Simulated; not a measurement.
# LiH: an energy map of one atom

The task, for LiH: map the energy of atom 1 (Li) over a plane.

Method: DFT r2SCAN, scalar-relativistic, plane waves, PAW.

**1. The starting structure**

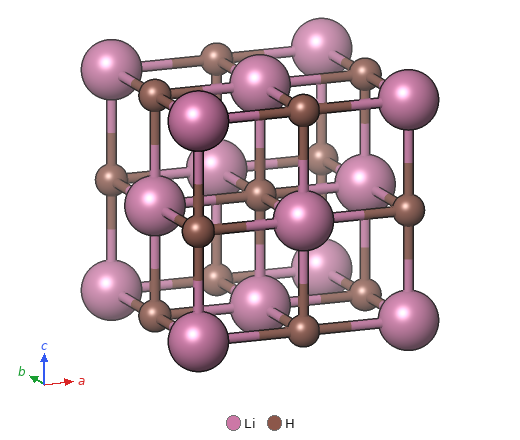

Start, viewed slightly off an axis; lithium pink, hydrogen brown. Atoms on the faces are drawn again on the opposite ones. The cell drawn here is the conventional one.

Coordinates:

```cif
data_structure
_symmetry_space_group_name_H-M 'P 1'
_symmetry_Int_Tables_number 1
_cell_length_a 2.8744
_cell_length_b 2.8744
_cell_length_c 2.8744
_cell_angle_alpha 60.000
_cell_angle_beta 60.000
_cell_angle_gamma 60.000
_cell_volume 16.79
loop_
_atom_site_label
_atom_site_type_symbol
_atom_site_fract_x
_atom_site_fract_y
_atom_site_fract_z
_atom_site_occupancy
Li1 Li 0.00000 0.00000 0.00000 1
H1 H 0.50000 0.50000 0.50000 1
```

The structure comes from the Crystallography Open Database.

**2. A first look at the start**

File input.yaml:

```yaml
crystal:
  lattice:
    - [0.0, 2.0325, 2.0325]
    - [2.0325, 0.0, 2.0325]
    - [2.0325, 2.0325, 0.0]
  atoms:
    - { symbol: Li, position: [0.0, 0.0, 0.0] }
    - { symbol: H, position: [0.5, 0.5, 0.5] }
basis:
  ecutwfc: 500
kpoints:
  mp_grid: { grid: [8, 8, 8] }
hamiltonian:
  xc: r2scan
scf:
  occupations: { method: gaussian, width: 0.1 }
output:
  forces: true
  stress: true
  eigenvalues: true
```

Launch:

```
$ dft run input.yaml --threads 1 --pin off --max-ram 2560MiB --backend cpu --events-out ev --progress --plain --runs-dir out
```

The program printed:

```text
[... 32 lines left out ...]
SCF 1 converged in 6 iterations: F = -222.012643 eV  dr2 = 3.36e-8
SCF converged after 6 iterations
Free energy (F): -222.012643 eV
Harris-Foulkes:  -222.012643 eV  (|F-HF|=6.84e-9)
Internal energy: -222.012643 eV  (E = F + TS)
E sigma→0 (E₀):  -222.012643 eV
Fermi energy:    2.055623 eV
--- Per-component energies (eV) ---
  E_band       = -94.726546
  E_kinetic    = 35.937119
  E_local      = -126.452777  (includes V_loc(G=0)·N_el)
  E_nonlocal   = -31.812551
  E_hartree    = 35.433587
  E_xc         = -19.975731
  E_vxc        = -28.019710  (∫ρ·V_xc dr)
  E_paw        = -22.355251  (= ΣΔE_a)
  E_vpaw       = -16.637601  (= ΣTr[D̂ρ^β])
  E_aug_tail   = -0.000509  (compensation charges beyond the density's cutoff)
  E_vtau       = 1.392305  (kinetic-family band-sum trace: ∫τ·v_τ [+ j·A + Jᵃ·Aᵃ] dr)
  E_ewald      = -92.786530
  E_smearing   = -0.000000  (= −TS)
  E_closure    = -0.000000  (closes the sum)
  Σ components = -222.012643   (vs F -222.012643, Δ=0.00e0)
--- Forces (eV/Å), atoms counted from 1 ---
  atom   1  Li    -0.00000000     0.00000000     0.00000000
  atom   2  H      0.00000000    -0.00000000    -0.00000000
  max |Σ_I F_I| component: 1.25e-30 eV/Å
--- Stress (GPa, compression-positive) ---
       -1.485988       0.000000       0.000000
       -0.000000      -1.485988      -0.000000
       -0.000000       0.000000      -1.485988
  P = ⅓ Tr σ = -1.4860 GPa (-14.860 kbar)
--- Band table (eV; the first three rows and the last of 29) ---
  k-point 0: bands = ["-45.3984", "-5.1367", "17.1815", "18.9790", "18.9790", "18.9790"]
  k-point 1: bands = ["-45.3928", "-4.8511", "14.7759", "17.7240", "18.4212", "18.4212"]
  k-point 2: bands = ["-45.3793", "-4.0352", "10.5350", "16.2020", "17.7472", "17.7472"]
  k-point 28: bands = ["-45.3484", "0.0304", "6.1918", "6.1918", "12.5803", "18.9447"]
```

Wall time 1 s (1 thread of Arm Neoverse V1, shared host); peak memory 0.25 GiB.

The cell is taken as given, not relaxed at this level.

**3. The undisturbed cell**

input.yaml: that of step 2 with these lines changed.

```diff
@@ -11,3 +11,3 @@
 kpoints:
-  mp_grid: { grid: [8, 8, 8] }
+  mp_grid: { grid: [10, 10, 10] }
 hamiltonian:
@@ -15,3 +15,3 @@
 scf:
-  occupations: { method: gaussian, width: 0.1 }
+  occupations: { method: gaussian, width: 0.05 }
 output:
@@ -20 +20,5 @@
   eigenvalues: true
+  write_density: true
+  write_potential: true
+  elf: true
+  volumetric_format: npy
```

Launch:

```
$ dft run input.yaml --threads 1 --pin off --max-ram 2560MiB --backend cpu --events-out ev --progress --plain --runs-dir out
```

The program printed:

```text
Warning: RAYON_NUM_THREADS=1 ignored (pool sized by the plan → 1); use --threads N
Engine: dft, aarch64-unknown-linux-gnu
Pseudopotentials: kind: paw
Pseudopotential: Li, paw, valence charge 3, recommended cutoff 500 eV (meta_gga), Li.paw
Pseudopotential: H, paw, valence charge 1, recommended cutoff 500 eV (meta_gga), H.paw
Functional definition: r2SCAN
  parameter k0 = 0.174
  parameter k1 = 0.065
  parameter a1 = 4.9479
  exchange = r2scan_x(k0 = k0, k1 = k1, a1 = a1)
  correlation = r2scan_c
Crystal: 2 atoms, lattice volume = 16.793 Å³
Basis set: ecut = 500 eV, 411 PW (Γ), exchange–correlation on 96×96×96 points (64 copies of the dense FFT grid, shifted against one another)
Bands: 6, of which v1, the nominal top of the filled ones, is band 2 counted from 1 (1 counted from 0)
Symmetry: 48 space group operations
Space group: Fm-3m (ITA 225), of the structure as read, at distance tolerance 2.6e-5 Å
k-points: 47 of 1000
Non-local potential: Li, projectors of the file, l = 0: 3, l = 1: 2, l = 2: 1
Non-local potential: H, projectors of the file, l = 0: 2, l = 1: 1
PAW form: soft (Blöchl's): semilocal exchange-correlation on the pseudo side does not see the compensation charge
PAW one-centre angular grid: Li, 302 points (default); XC on 327 of its mesh's 2665 points in the sphere
PAW one-centre angular grid: H, 302 points (default); XC on 160 Gauss nodes
Initial density: superposition of atomic densities (neutral atoms: chi_scale 0, normalization atom), corrected by the library's trained network
Initial wavefunctions: pseudopotential atomic-orbital guess
Functional: x = r2scan, c = r2scan; τ floored in thin density (d = 2e-4 eV/Å³)
SCF iter   1: F=—  HF=-221.974758 eV  |F-HF|=—  |Δ(HF+E_count)|=         —  Δρ=3.49e-3  dr2=1.53e-3  dr2_τ=1.83e-3  ethr=1.77e-3  ⟨swp⟩=5.3  Hψ=2328  notcnv=0
preconditioner: auto → none  [insulator: Δε(μ)=3.382 eV  Ē_g=14.829 eV  σ=0.050 eV  W_gap=1.00  n_scr=0 (ndim 8)  ℏωp=12.8 eV  f_vac=0.000  D(μ)=0.00/eV (n_scr^D=0)  ε∞_Penn≈1.7]
SCF iter   2: F=—  HF=-222.012155 eV  |F-HF|=—  |Δ(HF+E_count)|=   3.74e-2  Δρ=2.79e-3  dr2=1.33e-3  dr2_τ=9.50e-6  ethr=3.82e-5  ⟨swp⟩=2.0  Hψ=940  notcnv=0
SCF iter   3: F=—  HF=-222.012686 eV  |F-HF|=—  |Δ(HF+E_count)|=   5.31e-4  Δρ=1.33e-3  dr2=2.57e-4  dr2_τ=5.14e-6  ethr=3.32e-5  ⟨swp⟩=2.0  Hψ=517  notcnv=0
SCF iter   4: F=—  HF=-222.012684 eV  |F-HF|=—  |Δ(HF+E_count)|=   2.22e-6  Δρ=3.87e-4  dr2=1.96e-5  dr2_τ=4.92e-7  ethr=6.44e-6  ⟨swp⟩=1.3  Hψ=298  notcnv=0
SCF iter   5: F=—  HF=-222.012684 eV  |F-HF|=—  |Δ(HF+E_count)|=   8.62e-7  Δρ=3.81e-5  dr2=2.59e-7  dr2_τ=1.81e-9  ethr=4.89e-7  ⟨swp⟩=2.0  Hψ=327  notcnv=0
SCF iter   6: F=-222.012684 eV  HF=-222.012684 eV  |F-HF|=5.99e-9  |Δ(HF+E_count)|=   6.68e-8  Δρ=1.29e-5  dr2=2.94e-8  dr2_τ=2.05e-10  ethr=2.50e-9  ⟨swp⟩=7.0  Hψ=1600  notcnv=0
SCF 1 converged in 6 iterations: F = -222.012684 eV  dr2 = 2.94e-8
SCF converged after 6 iterations
Free energy (F): -222.012684 eV
Harris-Foulkes:  -222.012684 eV  (|F-HF|=5.99e-9)
Internal energy: -222.012684 eV  (E = F + TS)
E sigma→0 (E₀):  -222.012684 eV
Fermi energy:    2.055547 eV
--- Per-component energies (eV) ---
  E_band       = -94.726654
  E_kinetic    = 35.936684
  E_local      = -126.452442  (includes V_loc(G=0)·N_el)
  E_nonlocal   = -31.812587
  E_hartree    = 35.433488
  E_xc         = -19.975545
  E_vxc        = -28.019489  (∫ρ·V_xc dr)
  E_paw        = -22.355243  (= ΣΔE_a)
  E_vpaw       = -16.637614  (= ΣTr[D̂ρ^β])
  E_aug_tail   = -0.000509  (compensation charges beyond the density's cutoff)
  E_vtau       = 1.392316  (kinetic-family band-sum trace: ∫τ·v_τ [+ j·A + Jᵃ·Aᵃ] dr)
  E_ewald      = -92.786530
  E_smearing   = -0.000000  (= −TS)
  E_closure    = -0.000000  (closes the sum)
  Σ components = -222.012684   (vs F -222.012684, Δ=0.00e0)
--- Forces (eV/Å), atoms counted from 1 ---
  atom   1  Li    -0.00000000     0.00000000    -0.00000000
  atom   2  H      0.00000000    -0.00000000    -0.00000000
  max |Σ_I F_I| component: 9.94e-31 eV/Å
--- Stress (GPa, compression-positive) ---
       -1.488041      -0.000000      -0.000000
       -0.000000      -1.488041      -0.000000
        0.000000       0.000000      -1.488041
  P = ⅓ Tr σ = -1.4880 GPa (-14.880 kbar)
--- Band table (eV; the first three rows and the last of 47) ---
  k-point 0: bands = ["-45.3984", "-5.1367", "17.1814", "18.9790", "18.9790", "18.9790"]
  k-point 1: bands = ["-45.3947", "-4.9533", "15.5597", "18.0512", "18.5847", "18.5847"]
  k-point 2: bands = ["-45.3852", "-4.4180", "12.2059", "16.7746", "17.9649", "17.9649"]
  k-point 46: bands = ["-45.3484", "0.0484", "5.3642", "7.1953", "12.4984", "18.8759"]
```

Run time: 1.5 s. Hardware: 1 thread of Arm Neoverse V1, shared host; peak memory 0.26 GiB.

Axes a, b and c in the maps are those of this run's conventional cell (a, b, c = 4.065, 4.065, 4.065 Å).

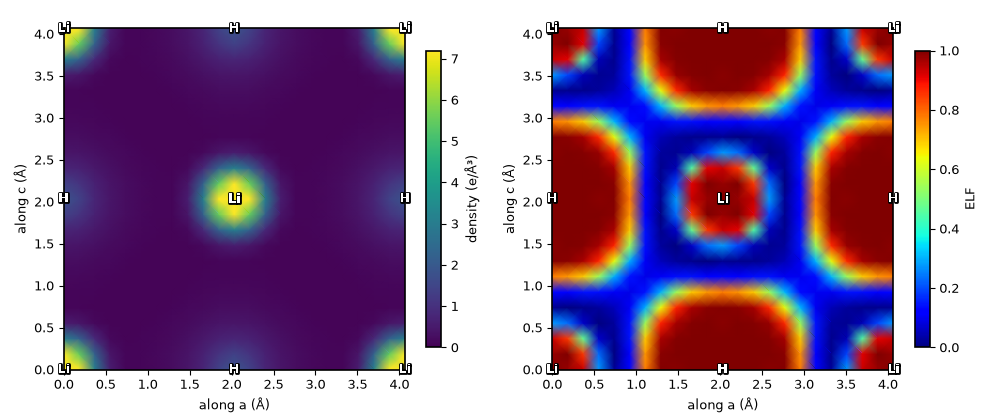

Density (left) and ELF (right) in a lattice plane of the grid's cell (edges 4.07 and 4.07 Å, at 0.000 of the third edge), which holds Li and H. Only atoms in the plane are labelled; the density scale stops at 7.19 e/Å³. Both are smooth fields of the valence electrons: close to the nuclei they are not physical.

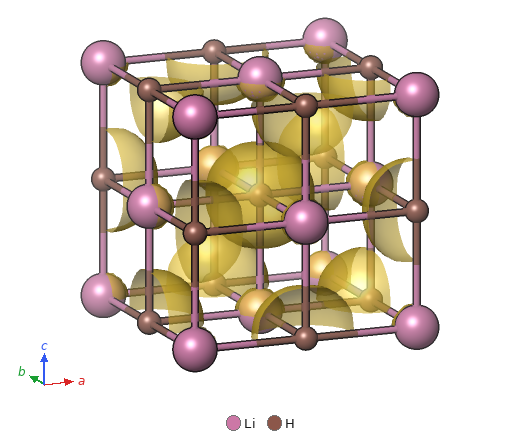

Surface of ELF = 0.85, drawn in one cell.

Outside the cores ELF peaks at 1.00 at H.

Reference values: F = -222.0127 eV; pressure -1.49 GPa; largest force 0.000 eV/Å; gap on the mesh 3.66 eV.

**4. The scan: an energy map of one atom**

Atom 1 (Li) is moved by p along (0.000, 1.000, 0.000) and q along (0.000, 0.000, 1.000) (Å), all else fixed; its images in the other cells move with it. Points alike by symmetry are run once.

**5. At p = -0.200, q = -0.200**

input.yaml: that of step 3 with these lines changed.

```diff
@@ -6,3 +6,3 @@
   atoms:
-    - { symbol: Li, position: [0.0, 0.0, 0.0] }
+    - { symbol: Li, position: [-0.098400984, 0.0, 0.0] }
     - { symbol: H, position: [0.5, 0.5, 0.5] }
@@ -20,5 +20 @@
   eigenvalues: true
-  write_density: true
-  write_potential: true
-  elf: true
-  volumetric_format: npy
```

Launch:

```
$ dft run input.yaml --threads 1 --pin off --max-ram 2560MiB --backend cpu --events-out ev --progress --plain --runs-dir out
```

The program printed, cut to the lines that bear on the results:

```text
Warning: RAYON_NUM_THREADS=1 ignored (pool sized by the plan → 1); use --threads N
[...]
Pseudopotentials: kind: paw
Pseudopotential: Li, paw, valence charge 3, recommended cutoff 500 eV (meta_gga), Li.paw
Pseudopotential: H, paw, valence charge 1, recommended cutoff 500 eV (meta_gga), H.paw
Functional definition: r2SCAN
[...]
Crystal: 2 atoms, lattice volume = 16.793 Å³
Basis set: ecut = 500 eV, 411 PW (Γ), exchange–correlation on 96×96×96 points (64 copies of the dense FFT grid, shifted against one another)
Bands: 6, of which v1, the nominal top of the filled ones, is band 2 counted from 1 (1 counted from 0)
Symmetry: 4 space group operations
Space group: Imm2 (ITA 44), of the structure as read, at distance tolerance 2.6e-5 Å
k-points: 171 of 1000 (time reversal used)
[...]
SCF iter   1: F=—  HF=-221.934833 eV  |F-HF|=—  |Δ(HF+E_count)|=         —  Δρ=3.30e-3  dr2=1.29e-3  dr2_τ=2.05e-3  ethr=1.77e-3  ⟨swp⟩=5.3  Hψ=8479  notcnv=0
[...]
SCF iter   6: F=-221.969533 eV  HF=-221.969533 eV  |F-HF|=6.09e-11  |Δ(HF+E_count)|=   4.11e-9  Δρ=5.19e-7  dr2=2.48e-11  dr2_τ=1.53e-12  ethr=6.82e-11  ⟨swp⟩=1.7  Hψ=2907  notcnv=0
[...]
SCF converged after 6 iterations
Free energy (F): -221.969533 eV
[...]
E sigma→0 (E₀):  -221.969533 eV
Fermi energy:    2.048331 eV
[...]
--- Forces (eV/Å), atoms counted from 1 ---
  atom   1  Li     0.00000000     0.22712492     0.22712492
  atom   2  H      0.00000000    -0.22712229    -0.22712229
[...]
--- Stress (GPa, compression-positive) ---
       -2.406182      -0.000000       0.000000
       -0.000000       0.684356      -0.389234
        0.000000      -0.389234       0.684356
  P = ⅓ Tr σ = -0.3458 GPa (-3.458 kbar)
--- Band table (eV; the first three rows and the last of 171) ---
  k-point 0: bands = ["-45.3641", "-5.1172", "16.1054", "18.8493", "19.1276", "20.4786"]
[...]
```

Run time: 4.5 s. Hardware: 1 thread of Arm Neoverse V1, shared host; peak memory 0.3 GiB.

**6. Point p = -0.200, q = 0.000**

input.yaml: that of step 5 with these lines changed.

```diff
@@ -6,3 +6,3 @@
   atoms:
-    - { symbol: Li, position: [-0.098400984, 0.0, 0.0] }
+    - { symbol: Li, position: [-0.049200492, 0.049200492, -0.049200492] }
     - { symbol: H, position: [0.5, 0.5, 0.5] }
```

Launch:

```
$ dft run input.yaml --threads 1 --pin off --max-ram 2560MiB --backend cpu --events-out ev --progress --plain --runs-dir out
```

The program printed, cut to the lines that bear on the results:

```text
Warning: RAYON_NUM_THREADS=1 ignored (pool sized by the plan → 1); use --threads N
[...]
Pseudopotentials: kind: paw
Pseudopotential: Li, paw, valence charge 3, recommended cutoff 500 eV (meta_gga), Li.paw
Pseudopotential: H, paw, valence charge 1, recommended cutoff 500 eV (meta_gga), H.paw
Functional definition: r2SCAN
[...]
Crystal: 2 atoms, lattice volume = 16.793 Å³
Basis set: ecut = 500 eV, 411 PW (Γ), exchange–correlation on 96×96×96 points (64 copies of the dense FFT grid, shifted against one another)
Bands: 6, of which v1, the nominal top of the filled ones, is band 2 counted from 1 (1 counted from 0)
Symmetry: 8 space group operations
Space group: I4mm (ITA 107), of the structure as read, at distance tolerance 2.6e-5 Å
k-points: 102 of 1000 (time reversal used)
[...]
SCF iter   1: F=—  HF=-221.953014 eV  |F-HF|=—  |Δ(HF+E_count)|=         —  Δρ=3.42e-3  dr2=1.44e-3  dr2_τ=1.95e-3  ethr=1.77e-3  ⟨swp⟩=5.3  Hψ=5065  notcnv=0
[...]
SCF iter   6: F=-221.989279 eV  HF=-221.989279 eV  |F-HF|=3.73e-9  |Δ(HF+E_count)|=   4.32e-8  Δρ=9.79e-6  dr2=1.70e-8  dr2_τ=1.20e-10  ethr=2.50e-9  ⟨swp⟩=4.0  Hψ=2996  notcnv=0
[...]
SCF converged after 6 iterations
Free energy (F): -221.989279 eV
[...]
E sigma→0 (E₀):  -221.989279 eV
Fermi energy:    2.050770 eV
[...]
--- Forces (eV/Å), atoms counted from 1 ---
  atom   1  Li     0.00000000     0.26455766     0.00000000
  atom   2  H     -0.00000000    -0.26457771    -0.00000000
[...]
--- Stress (GPa, compression-positive) ---
       -1.961073       0.000000       0.000000
        0.000000       1.263530       0.000000
        0.000000       0.000000      -1.961073
  P = ⅓ Tr σ = -0.8862 GPa (-8.862 kbar)
--- Band table (eV; the first three rows and the last of 102) ---
  k-point 0: bands = ["-45.3809", "-5.1267", "16.4580", "19.0545", "19.0546", "19.7838"]
[...]
```

Wall time 3.1 s (1 thread of Arm Neoverse V1, shared host); peak memory 0.28 GiB.

**7. At p = -0.200, q = -0.100**

input.yaml: that of step 6 with these lines changed.

```diff
@@ -6,3 +6,3 @@
   atoms:
-    - { symbol: Li, position: [-0.049200492, 0.049200492, -0.049200492] }
+    - { symbol: Li, position: [-0.073800738, 0.024600246, -0.024600246] }
     - { symbol: H, position: [0.5, 0.5, 0.5] }
@@ -20 +20,5 @@
   eigenvalues: true
+  write_density: true
+  write_potential: true
+  elf: true
+  volumetric_format: npy
```

Launch:

```
$ dft run input.yaml --threads 1 --pin off --max-ram 2560MiB --backend cpu --events-out ev --progress --plain --runs-dir out
```

The program printed:

```text
[... 33 lines left out ...]
SCF 1 converged in 6 iterations: F = -221.984901 eV  dr2 = 2.56e-10
SCF converged after 6 iterations
Free energy (F): -221.984901 eV
Harris-Foulkes:  -221.984901 eV  (|F-HF|=8.50e-11)
Internal energy: -221.984901 eV  (E = F + TS)
E sigma→0 (E₀):  -221.984901 eV
Fermi energy:    2.050097 eV
--- Per-component energies (eV) ---
  E_band       = -94.709153
  E_kinetic    = 36.071261
  E_local      = -127.092106  (includes V_loc(G=0)·N_el)
  E_nonlocal   = -31.785127
  E_hartree    = 35.706998
  E_xc         = -20.006461
  E_vxc        = -28.067472  (∫ρ·V_xc dr)
  E_paw        = -22.363879  (= ΣΔE_a)
  E_vpaw       = -16.645693  (= ΣTr[D̂ρ^β])
  E_aug_tail   = -0.000506  (compensation charges beyond the density's cutoff)
  E_vtau       = 1.396502  (kinetic-family band-sum trace: ∫τ·v_τ [+ j·A + Jᵃ·Aᵃ] dr)
  E_ewald      = -92.515079
  E_smearing   = -0.000000  (= −TS)
  E_closure    = 0.000000  (closes the sum)
  Σ components = -221.984901   (vs F -221.984901, Δ=0.00e0)
--- Forces (eV/Å), atoms counted from 1 ---
  atom   1  Li     0.00000000     0.25534404     0.09129786
  atom   2  H      0.00000000    -0.25534573    -0.09130751
  max |Σ_I F_I| component: 9.66e-6 eV/Å
--- Stress (GPa, compression-positive) ---
       -2.078861       0.000000       0.000000
        0.000000       1.110723      -0.170211
        0.000000      -0.170198      -1.304886
  P = ⅓ Tr σ = -0.7577 GPa (-7.577 kbar)
--- Band table (eV; the first three rows and the last of 282) ---
  k-point 0: bands = ["-45.3766", "-5.1244", "16.3679", "18.9578", "19.0728", "20.0054"]
  k-point 1: bands = ["-45.3729", "-4.9430", "15.1857", "17.6321", "18.6084", "19.5562"]
  k-point 2: bands = ["-45.3633", "-4.4135", "12.0932", "16.4010", "17.9454", "18.5650"]
  k-point 281: bands = ["-45.3265", "0.1572", "3.9696", "11.6418", "11.8093", "14.9792"]
```

Run time: 9.7 s. Hardware: 1 thread of Arm Neoverse V1, shared host; peak memory 0.34 GiB.

Axes a, b and c in the maps are those of this run's conventional cell (a, b, c = 4.065, 4.065, 2.874 Å).

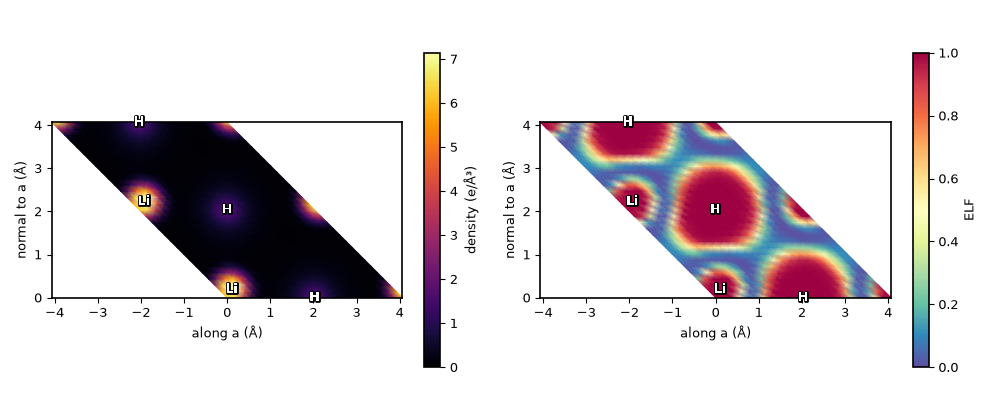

Density (left) and ELF (right) in a lattice plane of the grid's cell (edges 4.07 and 2.87 Å, at 0.000 of the third edge), which holds Li and H. Only atoms in the plane are labelled; the density scale stops at 7.14 e/Å³. Both are smooth fields of the valence electrons: close to the nuclei they are not physical.

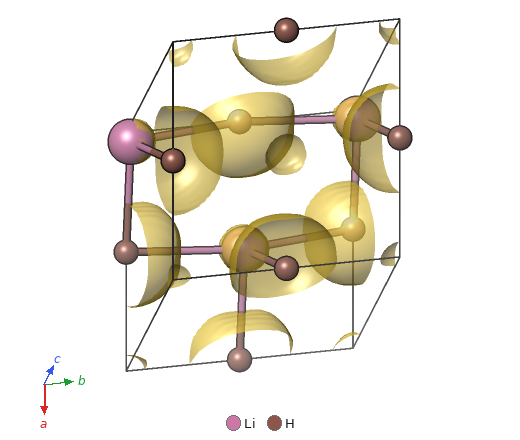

Surface of ELF = 0.85, drawn in one cell.

The highest ELF values outside the cores: 1.00 at H.

**8. p = -0.100, q = 0.000**

input.yaml: that of step 7 with these lines changed.

```diff
@@ -6,3 +6,3 @@
   atoms:
-    - { symbol: Li, position: [-0.073800738, 0.024600246, -0.024600246] }
+    - { symbol: Li, position: [-0.024600246, 0.024600246, -0.024600246] }
     - { symbol: H, position: [0.5, 0.5, 0.5] }
@@ -20,5 +20 @@
   eigenvalues: true
-  write_density: true
-  write_potential: true
-  elf: true
-  volumetric_format: npy
```

Launch:

```
$ dft run input.yaml --threads 1 --pin off --max-ram 2560MiB --backend cpu --events-out ev --progress --plain --runs-dir out
```

The program printed, cut to the lines that bear on the results:

```text
Warning: RAYON_NUM_THREADS=1 ignored (pool sized by the plan → 1); use --threads N
[...]
Pseudopotentials: kind: paw
Pseudopotential: Li, paw, valence charge 3, recommended cutoff 500 eV (meta_gga), Li.paw
Pseudopotential: H, paw, valence charge 1, recommended cutoff 500 eV (meta_gga), H.paw
Functional definition: r2SCAN
[...]
Crystal: 2 atoms, lattice volume = 16.793 Å³
Basis set: ecut = 500 eV, 411 PW (Γ), exchange–correlation on 96×96×96 points (64 copies of the dense FFT grid, shifted against one another)
Bands: 6, of which v1, the nominal top of the filled ones, is band 2 counted from 1 (1 counted from 0)
Symmetry: 8 space group operations
Space group: I4mm (ITA 107), of the structure as read, at distance tolerance 2.6e-5 Å
k-points: 102 of 1000 (time reversal used)
[...]
SCF iter   1: F=—  HF=-221.969936 eV  |F-HF|=—  |Δ(HF+E_count)|=         —  Δρ=3.47e-3  dr2=1.50e-3  dr2_τ=1.86e-3  ethr=1.77e-3  ⟨swp⟩=5.4  Hψ=5066  notcnv=0
[...]
SCF iter   6: F=-222.007406 eV  HF=-222.007406 eV  |F-HF|=5.50e-9  |Δ(HF+E_count)|=   6.13e-8  Δρ=1.20e-5  dr2=2.57e-8  dr2_τ=1.79e-10  ethr=2.50e-9  ⟨swp⟩=4.0  Hψ=2997  notcnv=0
[...]
SCF converged after 6 iterations
Free energy (F): -222.007406 eV
[...]
E sigma→0 (E₀):  -222.007406 eV
Fermi energy:    2.054196 eV
[...]
--- Forces (eV/Å), atoms counted from 1 ---
  atom   1  Li     0.00000000     0.10939323     0.00000000
  atom   2  H     -0.00000000    -0.10938141     0.00000000
[...]
--- Stress (GPa, compression-positive) ---
       -1.612854       0.000000       0.000000
        0.000000      -0.807067       0.000000
        0.000000       0.000000      -1.612854
  P = ⅓ Tr σ = -1.3443 GPa (-13.443 kbar)
--- Band table (eV; the first three rows and the last of 102) ---
  k-point 0: bands = ["-45.3938", "-5.1344", "16.9554", "18.9979", "18.9979", "19.2252"]
[...]
```

It took 3 s on 1 thread of Arm Neoverse V1, shared host; peak memory 0.28 GiB.

(Continued in part 2 of 2.)
